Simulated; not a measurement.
## InP (F-43m): heat capacity C_V against temperature, fitted and tested on a withheld row

The database entry behind the starting cell differs from later determinations by our own check (0.1 to 0.3 % short, probably kX units), so it need not match the best structure at ambient conditions.

System: InP (F-43m), 1 In and 1 P in the cell. Cell as run: a = 4.120, b = 4.120, c = 4.120 Å, angles 60.0, 60.0, 60.0°, 2 atoms. From the study “InP (F-43m): from the cell to its phonons”.

Method: DFT LDA, scalar-relativistic, plane waves, PAW; PAW set soft_1. Settings shared by all rows: cutoff 420 eV, 20×20×20 k-mesh, 4×4×4 q-mesh, fixed occupations, PAW set soft 1. The program's warnings: phonon interpolation lacks quadrupole term. Without the field, the optical modes at Γ form one degenerate level at 304 cm⁻¹. With the macroscopic field of the longitudinal modes the top of the zone-centre spectrum lies at 337 cm⁻¹, against 304 cm⁻¹ without it. These are harmonic frequencies at zero temperature: anharmonic shifts, linewidths and thermal expansion are left out.

Harmonic thermodynamic functions per atom, from the density of states. Interpolated from a 4×4×4 q mesh.

The table, with one value held back:

```
temperature (K)  heat capacity C_V (J/mol-atom/K)
              0                              0.00
             50                              7.39
            100                             13.30
            200                             20.10
            300                             22.51
            400                             23.51
            500                             24.01
            600                                 ?
            700                             24.46
            800                             24.57
            900                             24.64
           1000                             24.70
```

Q: Fit the rows given and predict the heat capacity C_V at temperature = 600 K.

**Law.** At high temperature the harmonic heat capacity approaches 3R as C_V = 3R (1 − Θ²/20T² + b/T⁴), a parabola in 1/T², with Θ the second-moment Debye temperature. Only rows above 0.85 × 3R are used. In symbols, C_V = c0 + c1 w + c2 w², w = 10⁴/T², with heat capacity C_V in J/mol-atom/K.

**Fit.** Least squares on 7 rows gives c0 = 24.9388, c1 = -24.0438 and c2 = 19.6182.

| temperature (K) | w | computed | fit | computed − fit |
| --- | --- | --- | --- | --- |
| 300 | 0.11111 | 22.51 | 22.509 | 0.001 |
| 400 | 0.0625 | 23.51 | 23.513 | -0.003 |
| 500 | 0.04 | 24.01 | 24.008 | 0.002 |
| 700 | 0.020408 | 24.46 | 24.456 | 0.004 |
| 800 | 0.015625 | 24.57 | 24.568 | 0.002 |
| 900 | 0.012346 | 24.64 | 24.645 | -0.005 |
| 1000 | 0.01 | 24.70 | 24.700 | 0.000 |

The intercept, 24.94, stands against 3R = 24.94 J/(mol K). From the linear term, Θ = √(−20 × 10⁴ c1 / c0) = 439 K.

**Prediction.** At temperature = 600 K, w = 0.027778, so the law predicts 24.286 J/mol-atom/K. The computed value is 24.28 J/mol-atom/K, within one unit of its last digit of the prediction. The row lies between fitted rows, so this is an interpolation. The miss is of the size of the rounding of the printed values.

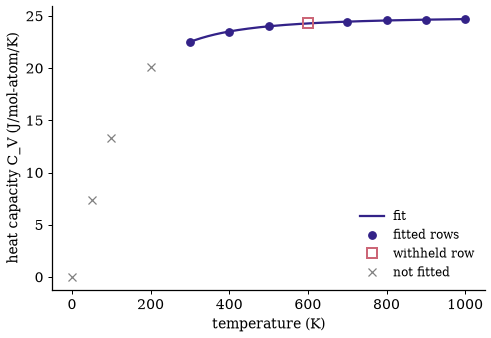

The rows, the fitted law and the withheld row.

Run time: 8.6 min on 8 threads of Arm Neoverse V1, shared host (DFPT phonons, LDA, InP, 2 atoms, k-mesh 20×20×20, cutoff 420 eV, q-mesh 4×4×4).

[Logs are printed without paths, hosts, clocks, repeated set-up lines and the standing remarks that a program may print on its own settings, such as how far it seeks lower states.]

[Hosts, paths, dates, database ids (printed as entryN), source tags and the programs' standing remarks are cut or masked in the printed files.]
